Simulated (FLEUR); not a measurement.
# Magnetic order in a calculation of Fe₂As

Fe₂As, tetragonal, space group P4/nmm (No. 129). Collinear spins, PBE in FLEUR. Arrows show the moments; their direction in space is only a way to draw them. Other atoms are drawn small. Thin lines mark a cell that repeats in the calculation.

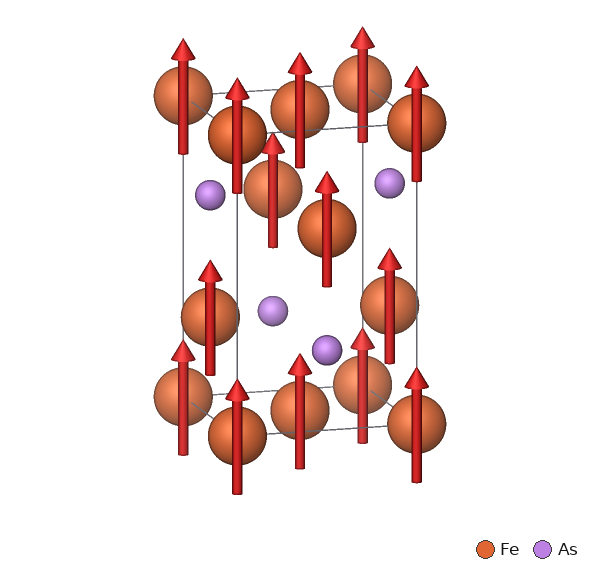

The Fe atoms carry 1.09 to 2.41 μB each, as FLEUR attributes them to the atoms. All Fe moments point the same way: the order is ferromagnetic. One run doesn't tell whether another order has a lower energy.

Cost of the run (FLEUR, SCF, PBE, LAPW, spin-polarised, Fe2As, 6 atoms, k-mesh 12×12×8): 5.3 min of wall time on 4 MPI ranks of Arm Neoverse V1, shared host.
